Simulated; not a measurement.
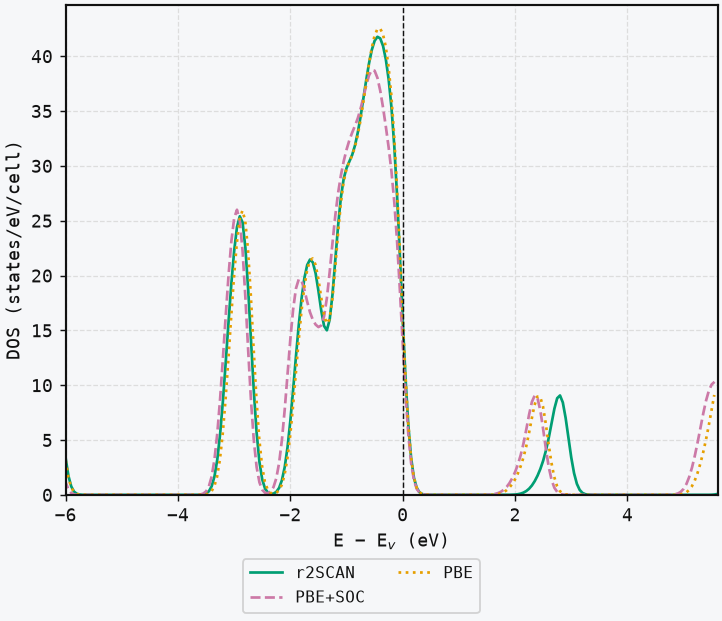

Total densities of states of K$_{2}$SnBr$_{6}$, space group P2_1/c (No. 14), 18 atoms in the cell, by three methods on the same cell. The curves are built from the levels of the k mesh with Gaussians 0.3 eV wide, which also blur the band edges. Each is counted from its own valence-band top.

What changes from one method to the other?

r2SCAN gives a gap of 2.22 eV, PBE+SOC gives a gap of 1.79 eV and PBE gives a gap of 1.84 eV.

Settings. r2SCAN: DFT, r2SCAN, plane waves, PAW, no spin polarisation, 4×4×4 k mesh, 500 eV cutoff. PBE+SOC: DFT, PBE with spin-orbit coupling, plane waves, PAW, 4×4×4 k mesh, 420 eV cutoff. PBE: DFT, PBE, plane waves, PAW, no spin polarisation, 4×4×4 k mesh, 420 eV cutoff, Fermi-Dirac smearing of 0.02 eV.

Cost: 3 timed runs behind this (inputs of 18 atoms) took 27 to 38 s of wall time each, on one NVIDIA H100 GPU, with 4 threads of AMD EPYC 7R13 (Zen 3). The hosts were shared, and the program was a development build.
